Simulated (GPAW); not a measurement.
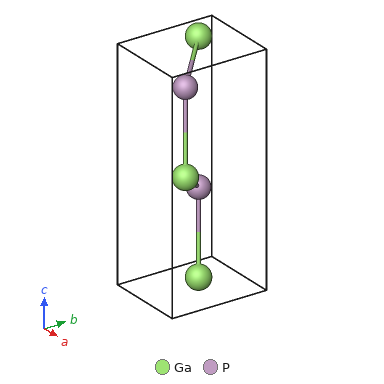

System: GaP, space group P6_3mc (No. 186). The picture shows the cell.

Starting cell:
```
CELL_PARAMETERS angstrom
3.89555 0.00000 0.00000
-1.94778 3.37365 0.00000
0.00000 0.00000 6.42154
ATOMIC_POSITIONS crystal
Ga 0.33333 0.66667 0.00015
Ga 0.66667 0.33333 0.50015
P 0.33333 0.66667 0.37385
P 0.66667 0.33333 0.87385
```

How it was computed, with GPAW 26.7.0: PAW DFT in plane waves, on a grid or in atomic orbitals, no spin polarisation; elastic constants in Voigt order on the axes of the given cell. Level: RPBE with D3.

```json
{"setting": "k mesh", "value": "6×6×3"}
{"setting": "occupations", "value": "Fermi–Dirac"}
{"setting": "smearing width", "value": "0.05 eV"}
{"setting": "potentials", "value": "GPAW PAW data sets (gpaw data 1.2.1)"}
{"setting": "wave cutoff", "value": "600 eV"}
{"setting": "read at", "value": "relaxed cell"}
{"setting": "program settings", "value": "basis pw, grid held yes"}
```

The cell shown is the relaxed one, at which the result was read.

Describe the result: the Young's modulus as a surface whose radius and colour give its value in each direction.

Over all directions E runs from 108 to 172 GPa, a ratio of 1.59. E is 133 GPa along x, 133 GPa along y and 172 GPa along z, and 109 GPa along the body diagonal x + y + z. The Hill averages are K = 82 GPa and G = 49 GPa; K/G = 1.65.

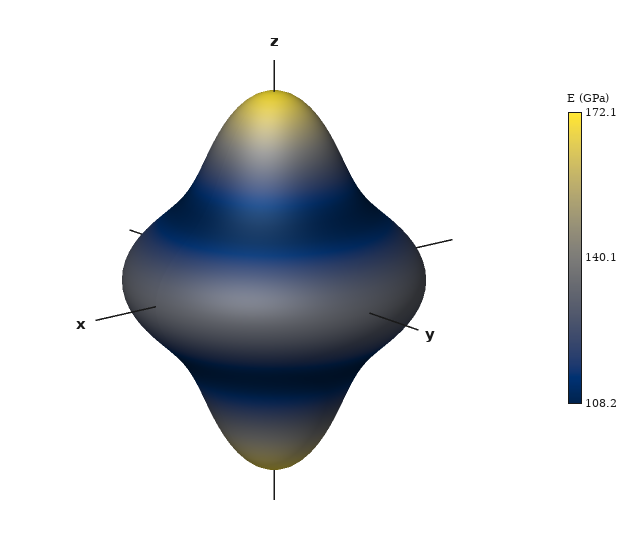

Time and hardware: the RPBE+D3 elastic-constant run behind this (4 atoms in its input) took 8 min on one thread of Arm Neoverse V2. The host was shared with other jobs, which can slow a run.
